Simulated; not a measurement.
# Ga15FeP16: geometry relaxation (part 1 of 3)

System: Ga15FeP16 (defect cell, 32 atoms in the cell).
Method: DFT PBE, scalar-relativistic, plane waves, PAW, spin-polarised.

The structure derives from a Materials Project entry. It belongs to a series of runs on one base structure; here: Fe on a Ga site (a), charge +0, atoms relaxed at the host's cell, started again with a moment of 1 μB. Figures and captions count atoms from 1; the log counts them from 0 in places.

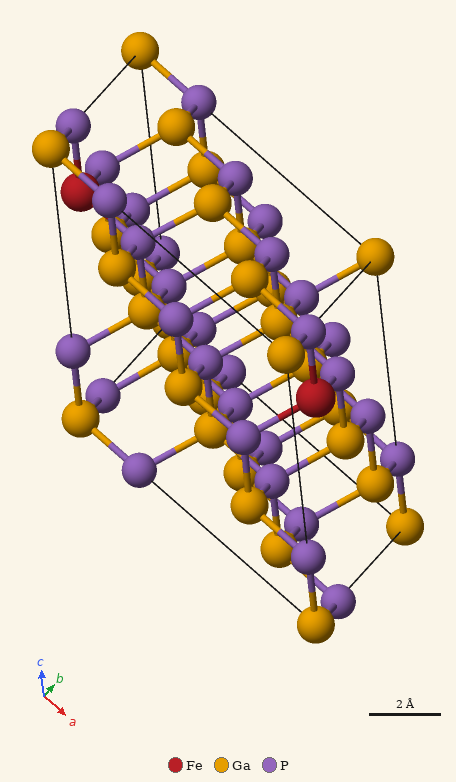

**Figure 1.** The structure as given in the input (ball-and-stick view of the cell of the calculation, seen slightly off an axis).

### The input
```yaml
crystal:
  lattice:
    - [-5.5051169764, 5.5051169764, -5.5051169764]
    - [5.5051169764, -5.5051169764, -5.5051169764]
    - [-5.5051169764, -5.5051169764, 5.5051169764]
  atoms:
    - { symbol: Fe, position: [0.0, 0.25, 0.75], spin: 1.0 }
    - { symbol: Ga, position: [0.7509952636, 0.25, 0.9998775973] }
    - { symbol: Ga, position: [0.5, 0.25, 0.25] }
    - { symbol: Ga, position: [0.2498775973, 0.0009952636, 0.75] }
    - { symbol: Ga, position: [0.2498775973, 0.25, 0.5009952636] }
    - { symbol: Ga, position: [1.0, 1.0009952636, 0.9998775973] }
    - { symbol: Ga, position: [0.7501224027, 0.0001224027, 0.2511176663] }
    - { symbol: Ga, position: [0.5, 0.75, 0.75] }
    - { symbol: Ga, position: [0.5011176663, 0.0001224027, 0.5001224027] }
    - { symbol: Ga, position: [0.2490047364, 0.7488823337, 0.9990047364] }
    - { symbol: Ga, position: [0.0, 0.75, 0.25] }
    - { symbol: Ga, position: [0.7509952636, 0.4998775973, 0.75] }
    - { symbol: Ga, position: [0.7501224027, 0.7511176663, 0.5001224027] }
    - { symbol: Ga, position: [0.4988823337, 0.4990047364, 0.9990047364] }
    - { symbol: Ga, position: [0.2490047364, 0.4990047364, 0.2488823337] }
    - { symbol: Ga, position: [0.0, 0.4998775973, 0.5009952636] }
    - { symbol: P, position: [0.0, 0.4946517747, 0.75] }
    - { symbol: P, position: [0.7499887901, 0.499828237, -0.000171763] }
    - { symbol: P, position: [0.4998394469, 0.5000112099, 0.2498394469] }
    - { symbol: P, position: [0.2446517747, 0.25, 0.75] }
    - { symbol: P, position: [0.249828237, 0.499828237, 0.4999887901] }
    - { symbol: P, position: [0.0, 0.25, -0.0053482253] }
    - { symbol: P, position: [0.750171763, 0.25, 0.2501605531] }
    - { symbol: P, position: [0.5001605531, 0.000171763, 0.75] }
    - { symbol: P, position: [0.5001605531, 0.25, 0.500171763] }
    - { symbol: P, position: [0.249828237, -1.12099e-05, -0.000171763] }
    - { symbol: P, position: [0.0, 0.000171763, 0.2501605531] }
    - { symbol: P, position: [0.750171763, 0.7501605531, 0.75] }
    - { symbol: P, position: [0.7553482253, 0.0053482253, 0.5053482253] }
    - { symbol: P, position: [0.4998394469, 0.7498394469, 1.12099e-05] }
    - { symbol: P, position: [0.2500112099, 0.7498394469, 0.2498394469] }
    - { symbol: P, position: [0.0, 0.7501605531, 0.500171763] }
  host:
    lattice:
      - [0.0, 2.7525584882, 2.7525584882]
      - [2.7525584882, 0.0, 2.7525584882]
      - [2.7525584882, 2.7525584882, 0.0]
    atoms:
      - { symbol: Ga, position: [0.0, 0.0, 0.0] }
      - { symbol: P, position: [0.25, 0.25, 0.25] }
basis:
  ecutwfc: 420
  xc_grid: 2
kpoints:
  mp_grid: { grid: [2, 2, 2], shift: [0.5, 0.5, 0.5] }
hamiltonian:
  xc: pbe
scf:
  occupations: { method: gaussian, width: 0.01 }
output:
  forces: true
  stress: false
  eigenvalues: true
  populations: true
  charged_corrections:
    defect_position: [0.0, 0.25, 0.75]
    epsilon: [[12.8535, 0.0, 0.0], [0.0, 12.8535, 0.0], [0.0, 0.0, 12.8535]]
  write_density: true
  write_potential: true
  elf: true
  volumetric_format: npy
magnetization:
  spin_polarized: true
relax:
  adjacent_minimum: "off"
  f_tol: 0.025
  max_steps: 45
```

Machine: 4 threads of Intel Xeon @ 2.50GHz (Skylake/Cascade Lake), 192 GiB of memory available, shared host.

Command:
```bash
dft run input.yaml --threads 4 --pin off --max-ram 10240MiB --backend cpu --events-out ev --progress --plain --runs-dir out
```

### Output
```
Engine: dft, x86_64-unknown-linux-gnu
Pseudopotentials: kind: paw
Pseudopotential: Fe, paw, valence charge 16, recommended cutoff 420 eV (normal), Fe.paw
Pseudopotential: Ga, paw, valence charge 13, recommended cutoff 420 eV (normal), Ga.paw
Pseudopotential: P, paw, valence charge 5, recommended cutoff 420 eV (normal), P.paw
Functional definition: PBE
  parameter kappa = 0.804
  parameter beta = 0.06672455060314922
  exchange = pbe_x(kappa = kappa, mu = beta*pi^2/3)
  correlation = pbe_c(beta = beta)
Crystal: 32 atoms, lattice volume = 667.359 Å³
Basis set: ecut = 420 eV, 13067 PW (Γ), exchange–correlation on 128×128×128 points (8 copies of the dense FFT grid, shifted against one another)
Bands: 178, of which v1, the nominal top of the filled ones, is band 146 counted from 1 (145 counted from 0)
Symmetry: 24 space group operations
Space group: I-43m (ITA 217), of the structure as read, at distance tolerance 8.7e-5 Å
Magnetic group: BNS 217.78 (UNI 1580), of the structure as read, at distance tolerance 8.7e-5 Å
k-points: 2 of 8 (time reversal used)
Non-local potential: Fe, projectors of the file, l = 0: 3, l = 1: 2, l = 2: 3, l = 3: 1
Non-local potential: Ga, projectors of the file, l = 0: 2, l = 1: 2, l = 2: 3, l = 3: 1
Non-local potential: P, projectors of the file, l = 0: 2, l = 1: 2, l = 2: 2
PAW form: soft (Blöchl's): semilocal exchange-correlation on the pseudo side does not see the compensation charge
PAW one-centre angular grid: Fe, 590 points (default); XC on 64 Gauss nodes
PAW one-centre angular grid: Ga, 590 points (default); XC on 64 Gauss nodes
PAW one-centre angular grid: P, 110 points (default); XC on 64 Gauss nodes
Initial density: superposition of atomic densities (chi_scale 0.1, normalization cell)
Starting moments: Σ|m| = 1 μB on 1 of 32 sites
Initial wavefunctions: pseudopotential atomic-orbital guess
Functional: x = pbe(κ = 0.804, μ = 0.2195149727645171), c = pbe(β = 0.06672455060314922)
SCF iter   1: F=—  HF=-73330.761069 eV  |F-HF|=—  |Δ(HF+E_count)|=         —  Δρ=2.40e-2 (↑2.20e-2 ↓2.40e-2)  dr2=1.48e1  dr2_m=6.73e-2  M=1.171 μB ∫|m|=1.296 μB  β_m=0.30  ethr=3.10e-3  ⟨swp⟩=7.8  Hψ=2778  notcnv=0  defer=23
Mixer restart at iter 1: flushing history
preconditioner: auto → Resta (q_TF=auto, 2.376 Å⁻¹)  ε∞=4.6  [insulator: Δε(μ)=0.014 eV  Ē_g=12.792 eV  σ=0.010 eV  W_gap=0.65  n_scr=140 (ndim 8)  ℏωp=24.2 eV  f_vac=0.000  D(μ)=83.77/eV (n_scr^D=1204)  ε∞_Penn≈4.6]
spin=Collinear: Resta preconditioning applied to the charge; magnetization (m = ρ↑ − ρ↓) channel mixes plain (no charge-response kernel on spin).
SCF iter   2: F=—  HF=-73328.674056 eV  |F-HF|=—  |Δ(HF+E_count)|=    2.09e0  Δρ=1.74e-2 (↑1.60e-2 ↓1.74e-2)  dr2=7.10e0  dr2_m=3.50e-2  M=1.000 μB ∫|m|=1.311 μB  β_m=0.58  ethr=3.10e-3  ⟨swp⟩=2.0  Hψ=844  notcnv=0  defer=105
SCF iter   3: F=—  HF=-73328.464701 eV  |F-HF|=—  |Δ(HF+E_count)|=   2.09e-1  Δρ=8.84e-3 (↑8.84e-3 ↓8.48e-3)  dr2=1.43e0  dr2_m=1.00e-3  M=1.000 μB ∫|m|=1.416 μB  β_m=0.51  ethr=2.44e-3  ⟨swp⟩=3.8  Hψ=1348  notcnv=0  defer=105
SCF iter   4: F=—  HF=-73328.173060 eV  |F-HF|=—  |Δ(HF+E_count)|=   2.92e-1  Δρ=4.25e-3 (↑4.25e-3 ↓2.51e-3)  dr2=3.55e-1  dr2_m=7.85e-3  M=1.000 μB ∫|m|=1.488 μB  β_m=0.51  ethr=4.92e-4  ⟨swp⟩=3.8  Hψ=1448  notcnv=0  defer=103
SCF iter   5: F=—  HF=-73328.190789 eV  |F-HF|=—  |Δ(HF+E_count)|=   1.77e-2  Δρ=1.55e-3 (↑1.15e-3 ↓1.55e-3)  dr2=4.31e-2  dr2_m=2.66e-3  M=1.000 μB ∫|m|=1.526 μB  β_m=0.57  ethr=1.22e-4  ⟨swp⟩=3.2  Hψ=1417  notcnv=0  defer=103
SCF iter   6: F=—  HF=-73328.209302 eV  |F-HF|=—  |Δ(HF+E_count)|=         —  Δρ=1.50e-3 (↑1.10e-3 ↓1.50e-3)  dr2=6.77e-3  dr2_m=9.33e-3  M=1.000 μB ∫|m|=1.649 μB  β_m=0.57  ethr=1.48e-5  ⟨swp⟩=3.5  Hψ=1456  notcnv=0  defer=103
Mixer restart at iter 6: flushing history
SCF iter   7: F=—  HF=-73328.214659 eV  |F-HF|=—  |Δ(HF+E_count)|=   5.36e-3  Δρ=9.56e-4 (↑9.56e-4 ↓8.05e-4)  dr2=2.58e-3  dr2_m=4.35e-3  M=1.000 μB ∫|m|=1.681 μB  β_m=0.78  ethr=2.33e-6  ⟨swp⟩=2.5  Hψ=1095  notcnv=0  defer=103
SCF iter   8: F=—  HF=-73328.219251 eV  |F-HF|=—  |Δ(HF+E_count)|=   4.59e-3  Δρ=9.83e-4 (↑9.67e-4 ↓9.83e-4)  dr2=2.18e-2  dr2_m=1.04e-5  M=1.000 μB ∫|m|=1.709 μB  β_m=0.46  ethr=8.85e-7  ⟨swp⟩=3.2  Hψ=1399  notcnv=0  defer=103  recentre
SCF iter   9: F=—  HF=-73328.218010 eV  |F-HF|=—  |Δ(HF+E_count)|=   1.24e-3  Δρ=2.73e-4 (↑2.73e-4 ↓1.93e-4)  dr2=2.30e-4  dr2_m=2.92e-4  M=1.000 μB ∫|m|=1.722 μB  β_m=0.53  ethr=8.85e-7  ⟨swp⟩=3.2  Hψ=1450  notcnv=0  defer=103
SCF iter  10: F=—  HF=-73328.218331 eV  |F-HF|=—  |Δ(HF+E_count)|=   3.21e-4  Δρ=6.67e-5 (↑6.67e-5 ↓3.77e-5)  dr2=5.25e-5  dr2_m=2.54e-6  M=1.000 μB ∫|m|=1.737 μB  β_m=0.69  ethr=7.89e-8  ⟨swp⟩=3.5  Hψ=1498  notcnv=0  defer=105
SCF iter  11: F=—  HF=-73328.218365 eV  |F-HF|=—  |Δ(HF+E_count)|=   3.41e-5  Δρ=2.30e-5 (↑2.30e-5 ↓1.59e-5)  dr2=1.22e-5  dr2_m=1.02e-7  M=1.000 μB ∫|m|=1.738 μB  β_m=0.80  ethr=1.80e-8  ⟨swp⟩=2.0  Hψ=1295  notcnv=0  defer=105
SCF iter  12: F=-73328.218365 eV  HF=-73328.218367 eV  |F-HF|=1.63e-6  |Δ(HF+E_count)|=   1.77e-6  Δρ=8.00e-6 (↑7.65e-6 ↓8.00e-6)  dr2=2.19e-6  dr2_m=2.27e-9  M=1.000 μB ∫|m|=1.738 μB  ethr=4.20e-9  ⟨swp⟩=19.5  Hψ=6609  notcnv=0
SCF 1 converged in 12 iterations: F = -73328.218365 eV  dr2 = 2.19e-6
  greatest PAW one-centre occupation: 1.001 electrons in one spin orbital (limit 2), on the Fe atom at site 0 (counted from 0), in its partial waves of l = 1
relax step   1: F+E_penalty+E_count = -73328.21836512 eV  Δ(F+E_penalty+E_count) = +0.000e0 eV  max|allowed force component| = 5.298e-1 eV/Å  Δτ_max = 0.0000 Å  (12 SCF iters, dr2 threshold 1.56e-5 eV, accepted)
Initial density: handed on by an earlier stage of this run
Starting moments: Σ|m| = 1 μB on 1 of 32 sites; this step starts from the density that it was given
Initial wavefunctions: those handed on with the density
iter 1 solved again at ethr=1.02e-5 eV; its pass at ethr=3.10e-3 eV (dr2=2.97e-2 eV) is discarded
SCF iter   1: F=—  HF=-73328.394762 eV  |F-HF|=—  |Δ(HF+E_count)|=         —  Δρ=2.46e-3 (↑2.46e-3 ↓1.76e-3)  dr2=3.27e-2  dr2_m=1.77e-2  M=1.000 μB ∫|m|=1.583 μB  β_m=0.30  ethr=1.02e-5  ⟨swp⟩=3.0  Hψ=2063  notcnv=0  defer=105
preconditioner: auto → Resta (q_TF=auto, 2.376 Å⁻¹)  ε∞=4.3  [insulator: Δε(μ)=0.231 eV  Ē_g=13.303 eV  σ=0.010 eV  W_gap=0.83  n_scr=140 (ndim 8)  ℏωp=24.2 eV  f_vac=0.010  D(μ)=53.00/eV (n_scr^D=626)  ε∞_Penn≈4.3]
spin=Collinear: Resta preconditioning applied to the charge; magnetization (m = ρ↑ − ρ↓) channel mixes plain (no charge-response kernel on spin).
SCF iter   2: F=—  HF=-73328.387725 eV  |F-HF|=—  |Δ(HF+E_count)|=   7.04e-3  Δρ=1.68e-3 (↑1.34e-3 ↓1.68e-3)  dr2=1.99e-2  dr2_m=9.77e-3  M=1.000 μB ∫|m|=1.572 μB  β_m=0.58  ethr=1.02e-5  ⟨swp⟩=2.5  Hψ=1098  notcnv=0  defer=105
SCF iter   3: F=—  HF=-73328.395135 eV  |F-HF|=—  |Δ(HF+E_count)|=   7.41e-3  Δρ=1.68e-3 (↑1.68e-3 ↓4.62e-4)  dr2=1.34e-2  dr2_m=4.42e-3  M=1.000 μB ∫|m|=1.532 μB  β_m=0.59  ethr=6.85e-6  ⟨swp⟩=3.8  Hψ=1354  notcnv=0  defer=105
SCF iter   4: F=—  HF=-73328.391494 eV  |F-HF|=—  |Δ(HF+E_count)|=   3.64e-3  Δρ=2.13e-4 (↑2.13e-4 ↓1.88e-4)  dr2=1.85e-4  dr2_m=1.95e-4  M=1.000 μB ∫|m|=1.507 μB  β_m=0.79  ethr=4.61e-6  ⟨swp⟩=2.8  Hψ=1408  notcnv=0  defer=105
SCF iter   5: F=—  HF=-73328.391571 eV  |F-HF|=—  |Δ(HF+E_count)|=   7.69e-5  Δρ=1.83e-4 (↑1.83e-4 ↓1.08e-4)  dr2=6.49e-4  dr2_m=9.11e-6  M=1.000 μB ∫|m|=1.495 μB  β_m=0.79  ethr=6.37e-8  ⟨swp⟩=3.0  Hψ=1428  notcnv=0  defer=105
SCF iter   6: F=—  HF=-73328.391628 eV  |F-HF|=—  |Δ(HF+E_count)|=   5.68e-5  Δρ=6.50e-5 (↑6.50e-5 ↓2.97e-5)  dr2=6.40e-5  dr2_m=2.05e-6  M=1.000 μB ∫|m|=1.496 μB  β_m=0.74  ethr=6.37e-8  ⟨swp⟩=2.5  Hψ=1306  notcnv=0  defer=105
SCF iter   7: F=—  HF=-73328.391624 eV  |F-HF|=—  |Δ(HF+E_count)|=   4.35e-6  Δρ=1.49e-5 (↑8.46e-6 ↓1.49e-5)  dr2=2.79e-6  dr2_m=1.15e-7  M=1.000 μB ∫|m|=1.495 μB  β_m=0.65  ethr=2.20e-8  ⟨swp⟩=2.8  Hψ=1309  notcnv=0  defer=105
SCF iter   8: F=—  HF=-73328.391625 eV  |F-HF|=—  |Δ(HF+E_count)|=   1.34e-6  Δρ=2.69e-5 (↑2.43e-5 ↓2.69e-5)  dr2=2.13e-5  dr2_m=1.63e-8  M=1.000 μB ∫|m|=1.495 μB  β_m=0.83  ethr=9.58e-10  ⟨swp⟩=2.2  Hψ=1263  notcnv=0  defer=105
SCF iter   9: F=-73328.391622 eV  HF=-73328.391624 eV  |F-HF|=1.59e-6  |Δ(HF+E_count)|=   9.73e-7  Δρ=7.10e-6 (↑7.10e-6 ↓6.85e-6)  dr2=1.64e-6  dr2_m=4.30e-10  M=1.000 μB ∫|m|=1.495 μB  ethr=9.58e-10  ⟨swp⟩=17.5  Hψ=6042  notcnv=0
SCF 2 converged in 9 iterations: F = -73328.391622 eV  dr2 = 1.64e-6
relax step   2: F+E_penalty+E_count = -73328.39162230 eV  Δ(F+E_penalty+E_count) = -1.733e-1 eV  max|allowed force component| = 2.877e-1 eV/Å  Δτ_max = 0.0606 Å  (9 SCF iters, dr2 threshold 1.75e-5 eV, accepted)
SCF iter   1: F=—  HF=-73328.443623 eV  |F-HF|=—  |Δ(HF+E_count)|=         —  Δρ=2.35e-3 (↑2.35e-3 ↓1.71e-3)  dr2=3.27e-2  dr2_m=1.72e-2  M=1.000 μB ∫|m|=1.367 μB  β_m=0.30  ethr=9.69e-5  ⟨swp⟩=5.5  Hψ=1639  notcnv=0  defer=105
preconditioner: auto → Resta (q_TF=auto, 2.376 Å⁻¹)  ε∞=4.3  [insulator: Δε(μ)=0.239 eV  Ē_g=13.298 eV  σ=0.010 eV  W_gap=0.83  n_scr=140 (ndim 8)  ℏωp=24.2 eV  f_vac=0.010  D(μ)=53.00/eV (n_scr^D=626)  ε∞_Penn≈4.3]
spin=Collinear: Resta preconditioning applied to the charge; magnetization (m = ρ↑ − ρ↓) channel mixes plain (no charge-response kernel on spin).
SCF iter   2: F=—  HF=-73328.436864 eV  |F-HF|=—  |Δ(HF+E_count)|=   6.76e-3  Δρ=1.66e-3 (↑1.24e-3 ↓1.66e-3)  dr2=2.15e-2  dr2_m=9.47e-3  M=1.000 μB ∫|m|=1.360 μB  β_m=0.59  ethr=1.12e-5  ⟨swp⟩=2.5  Hψ=1216  notcnv=0  defer=105
SCF iter   3: F=—  HF=-73328.448491 eV  |F-HF|=—  |Δ(HF+E_count)|=   1.16e-2  Δρ=1.72e-3 (↑1.72e-3 ↓4.63e-4)  dr2=1.49e-2  dr2_m=4.19e-3  M=1.000 μB ∫|m|=1.329 μB  β_m=0.58  ethr=7.39e-6  ⟨swp⟩=4.0  Hψ=1382  notcnv=0  defer=105
SCF iter   4: F=—  HF=-73328.444098 eV  |F-HF|=—  |Δ(HF+E_count)|=   4.39e-3  Δρ=2.48e-4 (↑2.48e-4 ↓2.06e-4)  dr2=1.87e-4  dr2_m=2.73e-4  M=1.000 μB ∫|m|=1.309 μB  β_m=0.79  ethr=5.13e-6  ⟨swp⟩=2.8  Hψ=1381  notcnv=0  defer=105
SCF iter   5: F=—  HF=-73328.444138 eV  |F-HF|=—  |Δ(HF+E_count)|=   4.00e-5  Δρ=1.90e-4 (↑1.90e-4 ↓1.51e-4)  dr2=9.18e-4  dr2_m=3.00e-6  M=1.000 μB ∫|m|=1.297 μB  β_m=0.79  ethr=6.44e-8  ⟨swp⟩=3.0  Hψ=1433  notcnv=0  defer=105
SCF iter   6: F=—  HF=-73328.444247 eV  |F-HF|=—  |Δ(HF+E_count)|=   1.09e-4  Δρ=7.37e-5 (↑7.37e-5 ↓3.88e-5)  dr2=8.73e-5  dr2_m=1.97e-6  M=1.000 μB ∫|m|=1.298 μB  β_m=0.73  ethr=6.44e-8  ⟨swp⟩=2.5  Hψ=1308  notcnv=0  defer=105
SCF iter   7: F=—  HF=-73328.444241 eV  |F-HF|=—  |Δ(HF+E_count)|=   6.01e-6  Δρ=1.63e-5 (↑6.70e-6 ↓1.63e-5)  dr2=1.96e-6  dr2_m=4.27e-7  M=1.000 μB ∫|m|=1.298 μB  β_m=0.64  ethr=3.00e-8  ⟨swp⟩=2.5  Hψ=1305  notcnv=0  defer=105
SCF iter   8: F=—  HF=-73328.444240 eV  |F-HF|=—  |Δ(HF+E_count)|=   8.38e-8  Δρ=1.03e-5 (↑6.35e-6 ↓1.03e-5)  dr2=1.60e-6  dr2_m=3.06e-8  M=1.000 μB ∫|m|=1.298 μB  β_m=0.82  ethr=6.74e-10  ⟨swp⟩=2.5  Hψ=1297  notcnv=0  defer=105
SCF iter   9: F=-73328.444240 eV  HF=-73328.444241 eV  |F-HF|=1.13e-6  |Δ(HF+E_count)|=   5.26e-7  Δρ=6.17e-6 (↑6.17e-6 ↓5.83e-6)  dr2=1.17e-6  dr2_m=5.57e-10  M=1.000 μB ∫|m|=1.298 μB  ethr=5.49e-10  ⟨swp⟩=17.8  Hψ=6561  notcnv=0
SCF 3 converged in 9 iterations: F = -73328.444240 eV  dr2 = 1.17e-6
relax step   3: F+E_penalty+E_count = -73328.44423983 eV  Δ(F+E_penalty+E_count) = -5.262e-2 eV  max|allowed force component| = 5.144e-2 eV/Å  Δτ_max = 0.0617 Å  (9 SCF iters, dr2 threshold 5.17e-6 eV, accepted)
SCF iter   1: F=—  HF=-73328.445713 eV  |F-HF|=—  |Δ(HF+E_count)|=         —  Δρ=4.17e-4 (↑4.17e-4 ↓2.08e-4)  dr2=1.15e-3  dr2_m=2.65e-4  M=1.000 μB ∫|m|=1.310 μB  β_m=0.65  ethr=3.48e-6  ⟨swp⟩=4.0  Hψ=1195  notcnv=0  defer=105
preconditioner: auto → Resta (q_TF=auto, 2.376 Å⁻¹)  ε∞=4.3  [insulator: Δε(μ)=0.238 eV  Ē_g=13.292 eV  σ=0.010 eV  W_gap=0.83  n_scr=140 (ndim 8)  ℏωp=24.2 eV  f_vac=0.010  D(μ)=53.00/eV (n_scr^D=626)  ε∞_Penn≈4.3]
spin=Collinear: Resta preconditioning applied to the charge; magnetization (m = ρ↑ − ρ↓) channel mixes plain (no charge-response kernel on spin).
SCF iter   2: F=—  HF=-73328.445363 eV  |F-HF|=—  |Δ(HF+E_count)|=   3.50e-4  Δρ=2.42e-4 (↑1.50e-4 ↓2.42e-4)  dr2=7.14e-4  dr2_m=1.70e-5  M=1.000 μB ∫|m|=1.311 μB  β_m=0.41  ethr=3.96e-7  ⟨swp⟩=3.0  Hψ=1518  notcnv=0  defer=106
SCF iter   3: F=—  HF=-73328.445700 eV  |F-HF|=—  |Δ(HF+E_count)|=   3.36e-4  Δρ=1.29e-4 (↑1.11e-4 ↓1.29e-4)  dr2=1.05e-4  dr2_m=5.88e-5  M=1.000 μB ∫|m|=1.313 μB  β_m=0.67  ethr=2.45e-7  ⟨swp⟩=2.2  Hψ=1314  notcnv=0  defer=105
SCF iter   4: F=—  HF=-73328.446008 eV  |F-HF|=—  |Δ(HF+E_count)|=   3.08e-4  Δρ=6.98e-5 (↑1.20e-5 ↓6.98e-5)  dr2=6.46e-5  dr2_m=6.13e-6  M=1.000 μB ∫|m|=1.318 μB  β_m=0.84  ethr=3.59e-8  ⟨swp⟩=3.0  Hψ=1195  notcnv=0  defer=105
SCF iter   5: F=—  HF=-73328.446063 eV  |F-HF|=—  |Δ(HF+E_count)|=   5.52e-5  Δρ=4.27e-5 (↑4.27e-5 ↓1.53e-5)  dr2=1.47e-5  dr2_m=1.60e-6  M=1.000 μB ∫|m|=1.322 μB  β_m=0.90  ethr=2.22e-8  ⟨swp⟩=3.0  Hψ=1430  notcnv=0  defer=106
SCF iter   6: F=—  HF=-73328.446064 eV  |F-HF|=—  |Δ(HF+E_count)|=   1.71e-6  Δρ=2.57e-5 (↑2.57e-5 ↓1.28e-5)  dr2=7.42e-6  dr2_m=2.76e-7  M=1.000 μB ∫|m|=1.322 μB  β_m=0.95  ethr=5.05e-9  ⟨swp⟩=2.0  Hψ=851  notcnv=0  defer=106
SCF iter   7: F=—  HF=-73328.446066 eV  |F-HF|=—  |Δ(HF+E_count)|=   1.56e-6  Δρ=6.03e-6 (↑6.03e-6 ↓3.02e-6)  dr2=4.38e-7  dr2_m=1.85e-8  M=1.000 μB ∫|m|=1.322 μB  β_m=0.79  ethr=2.55e-9  ⟨swp⟩=3.0  Hψ=1304  notcnv=0  defer=105
SCF iter   8: F=—  HF=-73328.446066 eV  |F-HF|=—  |Δ(HF+E_count)|=   5.47e-9  Δρ=1.55e-6 (↑1.55e-6 ↓7.12e-7)  dr2=4.71e-8  dr2_m=2.00e-9  M=1.000 μB ∫|m|=1.322 μB  β_m=0.74  ethr=1.51e-10  ⟨swp⟩=3.0  Hψ=1380  notcnv=0  defer=105
SCF iter   9: F=—  HF=-73328.446066 eV  |F-HF|=—  |Δ(HF+E_count)|=   2.45e-8  Δρ=3.29e-7 (↑3.29e-7 ↓1.79e-7)  dr2=1.53e-9  dr2_m=1.88e-10  M=1.000 μB ∫|m|=1.322 μB  β_m=0.85  ethr=1.62e-11  ⟨swp⟩=3.0  Hψ=1303  notcnv=0  defer=105
SCF iter  10: F=-73328.446066 eV  HF=-73328.446066 eV  |F-HF|=1.69e-8  |Δ(HF+E_count)|=   5.03e-9  Δρ=7.26e-7 (↑6.72e-7 ↓7.26e-7)  dr2=1.79e-8  dr2_m=6.50e-12  M=1.000 μB ∫|m|=1.322 μB  ethr=1.00e-12  ⟨swp⟩=13.0  Hψ=5034  notcnv=0
SCF 4 converged in 10 iterations: F = -73328.446066 eV  dr2 = 1.79e-8
relax step   4: F+E_penalty+E_count = -73328.44606605 eV  Δ(F+E_penalty+E_count) = -1.826e-3 eV  max|allowed force component| = 5.773e-3 eV/Å  Δτ_max = 0.0092 Å  (10 SCF iters, accepted)
```

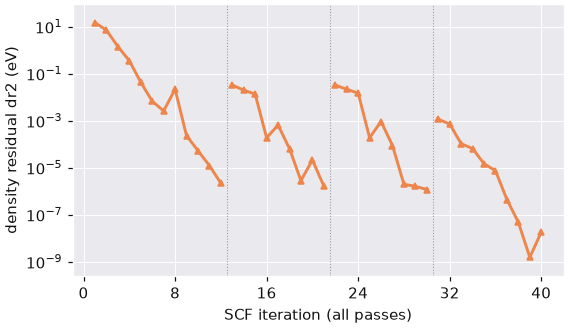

**Figure 2.** Convergence of the self-consistent field: density residual dr2 against the SCF iteration. The dotted lines part the SCF passes of the relaxation: geometry steps, rejected trials and re-solves on a re-selected basis. The passes take 12, 9, 9 and 10 iterations.

The PBE relaxation behind this (32 atoms in its input) took 3.4 min on 4 threads of Intel Xeon Platinum 8259CL (Skylake/Cascade Lake). The machine was shared with other jobs. The program was a development build.
